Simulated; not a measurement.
## Angle-resolved view of monolayer T-HfS2, strain -1 %

Aim: the bands that angle-resolved photoemission would see on monolayer T-HfS2, strain -1 %, and the vacuum level. Spin–orbit coupling is left out of the bands unless a step names it.

Method: DFT, PBEsol, plane-wave PAW, scalar-relativistic; PAW set soft_1.

## Step 1: The structure

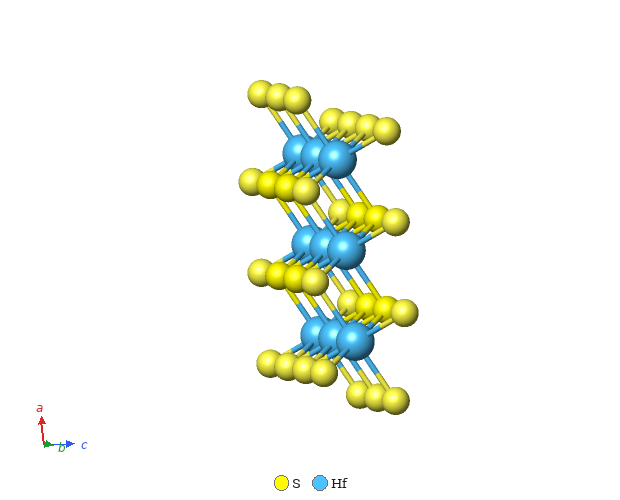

The cell as given, from the side, with the c axis across the page (sulfur yellow, hafnium blue). 2×2×1 cells are drawn. Some periodic images of atoms are drawn too.

The cell holds 3 atoms: 2 S and 1 Hf. Its edges and angles: a = 3.603 Å, b = 3.603 Å, c = 17.859 Å, α = 90.0°, β = 90.0°, γ = 120.0°. It derives from HfS2. How the cell was made: sheets cut from a layered crystal; 1 sheet; biaxial strain (%): -1. Regions: L1, 1 atom (1 S); L2, 1 atom (1 Hf); L3, 1 atom (1 S). Vacuum lies along c.

## Step 2: Relaxing the atoms

Levels and vacuum steps follow bond lengths, so the atoms are relaxed first. A dispersion term is on.

input.yaml reads:

```yaml
crystal:
  lattice:
    - [3.6032675382, 0.0, 0.0]
    - [-1.8016337691, 3.1205212246, 0.0]
    - [0.0, 0.0, 17.8588062143]
  atoms:
    - { symbol: S, position: [0.333333333, 0.666666667, 0.580039119] }
    - { symbol: Hf, position: [0.0, 0.0, 0.5] }
    - { symbol: S, position: [0.666666667, 0.333333333, 0.419960881] }
kpoints:
  mp_grid: { grid: [6, 6, 1] }
scf:
  occupations: { method: fermi_dirac, width: 0.02 }
  n_extra_bands: 8
hamiltonian:
  xc: pbesol
  pseudopotentials: { kind: paw, paw: { folder: soft_1 }, xc_functional: pbe }
  dispersion: d3bj
output:
  forces: true
  write_potential: true
  volumetric_format: []
relax:
  f_tol: 0.03
  max_steps: 45
```

Run with:

```sh
> dft run input.yaml --threads 4 --pin off --max-ram 11264MiB --backend cpu --events-out ev --progress --plain --runs-dir out
```

Numbers of over 12 decimals in the logs are rounded to 6 here.

The program printed:

```text
scf.n_extra_bands = 8 over 19 filled bands (N_el = 38.0): the run solves 27 bands
Engine: dft, aarch64-unknown-linux-gnu
Pseudopotentials: kind: paw
Pseudopotential: S, paw, valence charge 6, recommended cutoff 420 eV (normal), soft_1/S.paw
Pseudopotential: Hf, paw, valence charge 26, recommended cutoff 420 eV (normal), soft_1/Hf.paw
Functional definition: PBEsol
  exchange = pbesol_x
  correlation = pbesol_c
Crystal: 3 atoms, lattice volume = 200.806 Å³
Basis set: ecut = 420 eV, 3887 PW (Γ), exchange–correlation on 50×50×240 points (8 copies of the dense FFT grid, shifted against one another)
Bands: 27, of which v1, the nominal top of the filled ones, is band 19 counted from 1 (18 counted from 0)
Symmetry: 12 space group operations
Space group: P-3m1 (ITA 164), of the structure as read, at distance tolerance 5.9e-5 Å
k-points: 7 of 36
Non-local potential: S, projectors of the file, l = 0: 2, l = 1: 2, l = 2: 1
Non-local potential: Hf, projectors of the file, l = 0: 3, l = 1: 2, l = 2: 2, l = 3: 3
PAW form: soft (Blöchl's): semilocal exchange-correlation on the pseudo side does not see the compensation charge
PAW frozen core: S, regenerated for the run's functional, and the local potential with it (the file was generated under x = pbe(κ = 0.804, μ = 0.219515), c = pbe(β = 0.066725))
PAW frozen core: Hf, regenerated for the run's functional, and the local potential with it (the file was generated under x = pbe(κ = 0.804, μ = 0.219515), c = pbe(β = 0.066725))
PAW one-centre angular grid: S, 110 points (default); XC on 64 Gauss nodes
PAW one-centre angular grid: Hf, 590 points (default); XC on 64 Gauss nodes
Initial density: superposition of atomic densities (neutral atoms: chi_scale 0, normalization atom)
Initial wavefunctions: pseudopotential atomic-orbital guess
Functional: x = pbesol(κ = 0.804, μ = 0.123457), c = pbesol(β = 0.046)
SCF iter   1: F=—  HF=-17374.692419 eV  |F-HF|=—  |Δ(HF+E_count)|=         —  Δρ=2.92e-2  dr2=2.62e0  ethr=3.10e-3  ⟨swp⟩=9.7  Hψ=1157  notcnv=0
preconditioner: auto → Resta (q_TF=auto, 2.067 Å⁻¹)  ε∞=2.2  [insulator: Δε(μ)=2.039 eV  Ē_g=13.228 eV  σ=0.020 eV  W_gap=1.00  n_scr=28 (ndim 8)  ℏωp=14.4 eV  f_vac=0.648  D(μ)=0.00/eV (n_scr^D=0)  ε∞_Penn≈2.2  vacuum switching on, ρ_ref=1.3e-2 e/Å³]
SCF iter   2: F=—  HF=-17373.930819 eV  |F-HF|=—  |Δ(HF+E_count)|=   7.62e-1  Δρ=1.15e-2  dr2=3.14e-1  ethr=3.10e-3  ⟨swp⟩=4.0  Hψ=467  notcnv=0  defer=19
SCF iter   3: F=—  HF=-17373.871547 eV  |F-HF|=—  |Δ(HF+E_count)|=   5.93e-2  Δρ=5.74e-3  dr2=6.28e-2  ethr=8.25e-4  ⟨swp⟩=3.0  Hψ=330  notcnv=0  defer=19
SCF iter   4: F=—  HF=-17373.861842 eV  |F-HF|=—  |Δ(HF+E_count)|=   9.70e-3  Δρ=2.37e-3  dr2=6.29e-3  ethr=1.65e-4  ⟨swp⟩=2.9  Hψ=334  notcnv=0  defer=19
SCF iter   5: F=—  HF=-17373.862972 eV  |F-HF|=—  |Δ(HF+E_count)|=   1.13e-3  Δρ=2.85e-4  dr2=3.26e-4  ethr=1.66e-5  ⟨swp⟩=2.0  Hψ=325  notcnv=0  defer=19
SCF iter   6: F=—  HF=-17373.862797 eV  |F-HF|=—  |Δ(HF+E_count)|=   1.75e-4  Δρ=1.74e-4  dr2=4.83e-5  ethr=8.57e-7  ⟨swp⟩=2.3  Hψ=305  notcnv=0  defer=19
SCF iter   7: F=-17373.862807 eV  HF=-17373.862812 eV  |F-HF|=4.85e-6  |Δ(HF+E_count)|=   1.52e-5  Δρ=7.28e-5  dr2=7.97e-6  ethr=5.92e-8  ⟨swp⟩=13.6  Hψ=1853  notcnv=0
SCF 1 converged in 7 iterations: F = -17373.862807 eV  dr2 = 7.97e-6
  greatest PAW one-centre occupation: 0.998 electrons in one spin orbital (limit 2), on the Hf atom at site 1 (counted from 0), in its partial waves of l = 0
relax step   1: F+E_penalty+E_count = -17373.86280697 eV  Δ(F+E_penalty+E_count) = +0.000e0 eV  max|allowed force component| = 1.226e-1 eV/Å  Δτ_max = 0.0000 Å  (7 SCF iters, dr2 threshold 2.25e-5 eV, accepted)
Initial density: handed on by an earlier stage of this run
Initial wavefunctions: those handed on with the density
iter 1 solved again at ethr=1.00e-5 eV; its pass at ethr=3.10e-3 eV (dr2=3.80e-3 eV) is discarded
SCF iter   1: F=—  HF=-17373.863628 eV  |F-HF|=—  |Δ(HF+E_count)|=         —  Δρ=7.06e-4  dr2=3.75e-3  ethr=1.00e-5  ⟨swp⟩=2.0  Hψ=663  notcnv=0  defer=22
preconditioner: auto → Resta (q_TF=auto, 2.067 Å⁻¹)  ε∞=2.1  [insulator: Δε(μ)=1.112 eV  Ē_g=13.413 eV  σ=0.020 eV  W_gap=1.00  n_scr=28 (ndim 8)  ℏωp=14.4 eV  f_vac=0.658  D(μ)=0.00/eV (n_scr^D=0)  ε∞_Penn≈2.1  vacuum switching on, ρ_ref=1.3e-2 e/Å³]
SCF iter   2: F=—  HF=-17373.862947 eV  |F-HF|=—  |Δ(HF+E_count)|=   6.81e-4  Δρ=3.29e-4  dr2=4.95e-4  ethr=9.87e-6  ⟨swp⟩=2.4  Hψ=246  notcnv=0  defer=22
SCF iter   3: F=—  HF=-17373.862853 eV  |F-HF|=—  |Δ(HF+E_count)|=   9.38e-5  Δρ=1.40e-4  dr2=4.33e-5  ethr=1.30e-6  ⟨swp⟩=2.0  Hψ=263  notcnv=0  defer=22
SCF iter   4: F=—  HF=-17373.862843 eV  |F-HF|=—  |Δ(HF+E_count)|=   9.93e-6  Δρ=4.88e-5  dr2=4.73e-6  ethr=1.14e-7  ⟨swp⟩=2.0  Hψ=267  notcnv=0  defer=22
SCF iter   5: F=-17373.862842 eV  HF=-17373.862842 eV  |F-HF|=7.20e-8  |Δ(HF+E_count)|=   1.46e-6  Δρ=1.41e-5  dr2=3.52e-7  ethr=2.47e-9  ⟨swp⟩=12.1  Hψ=1760  notcnv=0
SCF 2 converged in 5 iterations: F = -17373.862842 eV  dr2 = 3.52e-7
relax step   2: F+E_penalty+E_count = -17373.86284191 eV  Δ(F+E_penalty+E_count) = -3.494e-5 eV  max|allowed force component| = 1.194e-1 eV/Å  Δτ_max = 0.0197 Å  (5 SCF iters, dr2 threshold 9.39e-7 eV, accepted)
SCF iter   1: F=—  HF=-17373.864220 eV  |F-HF|=—  |Δ(HF+E_count)|=         —  Δρ=3.36e-4  dr2=8.73e-4  ethr=2.49e-5  ⟨swp⟩=3.1  Hψ=415  notcnv=0  defer=22
preconditioner: auto → Resta (q_TF=auto, 2.067 Å⁻¹)  ε∞=2.1  [insulator: Δε(μ)=1.118 eV  Ē_g=13.442 eV  σ=0.020 eV  W_gap=1.00  n_scr=28 (ndim 8)  ℏωp=14.4 eV  f_vac=0.660  D(μ)=0.00/eV (n_scr^D=0)  ε∞_Penn≈2.1  vacuum switching on, ρ_ref=1.3e-2 e/Å³]
SCF iter   2: F=—  HF=-17373.864031 eV  |F-HF|=—  |Δ(HF+E_count)|=   1.90e-4  Δρ=1.56e-4  dr2=1.03e-4  ethr=2.30e-6  ⟨swp⟩=2.0  Hψ=282  notcnv=0  defer=22
SCF iter   3: F=—  HF=-17373.864003 eV  |F-HF|=—  |Δ(HF+E_count)|=   2.77e-5  Δρ=6.46e-5  dr2=9.07e-6  ethr=2.70e-7  ⟨swp⟩=2.6  Hψ=289  notcnv=0  defer=22
SCF iter   4: F=—  HF=-17373.864014 eV  |F-HF|=—  |Δ(HF+E_count)|=   1.13e-5  Δρ=2.32e-5  dr2=9.88e-7  ethr=2.39e-8  ⟨swp⟩=2.1  Hψ=272  notcnv=0  defer=22
SCF iter   5: F=-17373.864014 eV  HF=-17373.864014 eV  |F-HF|=1.24e-8  |Δ(HF+E_count)|=   3.51e-7  Δρ=6.65e-6  dr2=7.21e-8  ethr=2.63e-10  ⟨swp⟩=9.4  Hψ=1516  notcnv=0
SCF 3 converged in 5 iterations: F = -17373.864014 eV  dr2 = 7.21e-8
relax step   3: F+E_penalty+E_count = -17373.86401415 eV  Δ(F+E_penalty+E_count) = -1.172e-3 eV  max|allowed force component| = 1.203e-3 eV/Å  Δτ_max = 0.0099 Å  (5 SCF iters, accepted)
NSCF: frozen V_eff on 7 k-points
the band table was solved once a step of the walk had ended and its energy, with any forces and stress, was formed, with the checks that follow a solve (1480 applications of the Hamiltonian). They found nothing against the state; the energy, forces and stress were not computed again (output.eigenvalues in the input reference)
WARN: The input density's exchange-correlation potential varies sharply where the density is thin. Do not read a vacuum level from v_tot or v_xc, or from such a field of the output density. On a cell that repeats whose density bears no net charge and no dipole along the vacuum's axis use v_es (v_loc + v_h of the components); under efield.dipole_correction with no amplitude use v_es + v_field, which holds any external [...]
SCF converged after 5 iterations
Free energy (F): -17373.864014 eV
Harris-Foulkes:  -17373.864014 eV  (|F-HF|=1.24e-8)
Internal energy: -17373.864014 eV  (E = F + TS)
E sigma→0 (E₀):  -17373.864014 eV
Fermi energy:    -0.876920 eV
--- Per-component energies (eV) ---
  E_band       = -603.050882
  E_kinetic    = 616.930915
  E_local      = -30573.921375  (includes V_loc(G=0)·N_el)
  E_nonlocal   = 137.309627
  E_hartree    = 14858.870380
  E_xc         = -440.007057
  E_vxc        = -418.906372  (∫ρ·V_xc dr)
  E_paw        = -8761.523135  (= ΣΔE_a)
  E_vpaw       = -82.218468  (= ΣTr[D̂ρ^β])
  E_aug_tail   = 0.000092  (compensation charges beyond the density's cutoff)
  E_ewald      = 6787.664925
  E_disp       = -0.563341  (pairwise vdW)
  E_core_change = 1.374955  (= ΣΔE_core)
  E_smearing   = -0.000000  (= −TS)
  E_closure    = -0.000000  (closes the sum)
  Σ components = -17373.864014   (vs F -17373.864014, Δ=0.00e0)
--- Forces (eV/Å), atoms counted from 1 ---
  atom   1  S      0.00000000    -0.00000000     0.00120342
  atom   2  Hf    -0.00000000    -0.00000000     0.00000000
  atom   3  S      0.00000000     0.00000000    -0.00120342
  max |Σ_I F_I| component: 1.85e-17 eV/Å
--- Band table (eV; the first three rows and the last of 7) ---
  k-point 0: bands = [... 15 lower, -4.1679, -2.3890, -1.4356, -1.4356, 0.5219, 0.5219, 1.2851, 3.8930, ... 4 higher]
  k-point 1: bands = [... 15 lower, -4.0115, -3.0231, -2.0595, -1.9637, 0.3880, 1.3397, 1.8326, 3.4437, ... 4 higher]
  k-point 2: bands = [... 15 lower, -4.0794, -3.8857, -2.5228, -2.3710, -0.1300, 2.2731, 2.5158, 4.3059, ... 4 higher]
  k-point 6: bands = [... 15 lower, -5.0264, -3.3825, -3.3825, -3.3011, 1.2764, 2.1568, 2.1568, 4.5126, ... 4 higher]
--- Relaxed structure (3 steps of the walk, 3 accepted, 0 SCFs on fresh bases) ---
  F+E_penalty+E_count = -17373.86401415 eV   max|allowed force component| = 1.203e-3 eV/Å
  atoms:
    - { symbol: S, position: [0.333333, 0.666667, 0.580589] }
    - { symbol: Hf, position: [0, 0, 0.500000] }
    - { symbol: S, position: [0.666667, 0.333333, 0.419411] }
```

The job ended after 1.7 s (4 threads of Arm Neoverse V2, shared host; peak memory 0.45 GiB).

Relaxation path:

| step | energy less that of the first step (eV) | largest force component (eV/Å) |
| --- | --- | --- |
| 1 | 0.0000 | 0.1226 |
| 2 | 0.0000 | 0.1194 |
| 3 | -0.0012 | 0.0012 |

Forces are held to the 12 operations that the run works with; a distortion that breaks them can't arise in this run.

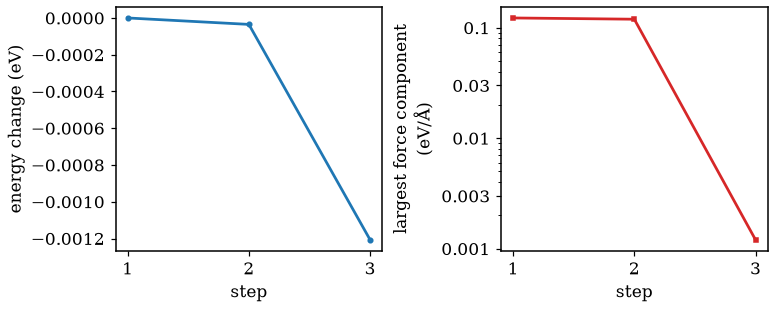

Energy and largest force along the relaxation.

Final coordinates:

```xyz
3
Lattice="3.6033 0.0000 0.0000 -1.8016 3.1205 0.0000 0.0000 0.0000 17.8588" Properties=species:S:1:pos:R:3
S     0.0000    2.0803   10.3686
Hf    0.0000    0.0000    8.9294
S     1.8016    1.0402    7.4902
```

A gap read on the k-mesh alone can miss the band edges.

Numbers from this step:

```
free energy                                                         : -17373.8640 eV
Fermi energy                                                        : -0.8769 eV
symmetry operations                                                 : 12
gap on the k-mesh                                                   : 1.125 eV
ionisation potential, upper face                                    : 6.305 eV
upper vacuum level less the lowest empty level (Kohn–Sham affinity) : 5.180 eV
ionisation potential, lower face                                    : 6.305 eV
```

The relaxation ends 0.4 meV an atom lower, with a largest force component of 0.0012 eV/Å.

(Part 1 of 2 ends here.)

[Logs are printed without paths, hosts, clocks, repeated set-up lines and the standing remarks that a program may print on its own settings, such as how far it seeks lower states.]

[Hosts, paths, dates, database ids (printed as entryN), source tags and the programs' standing remarks are cut or masked in the printed files.]

[Maps of the electrostatic potential energy from the program leave out the sawtooth potential of an applied field or a dipole correction, so their vacuum need not be flat; work functions include it.]
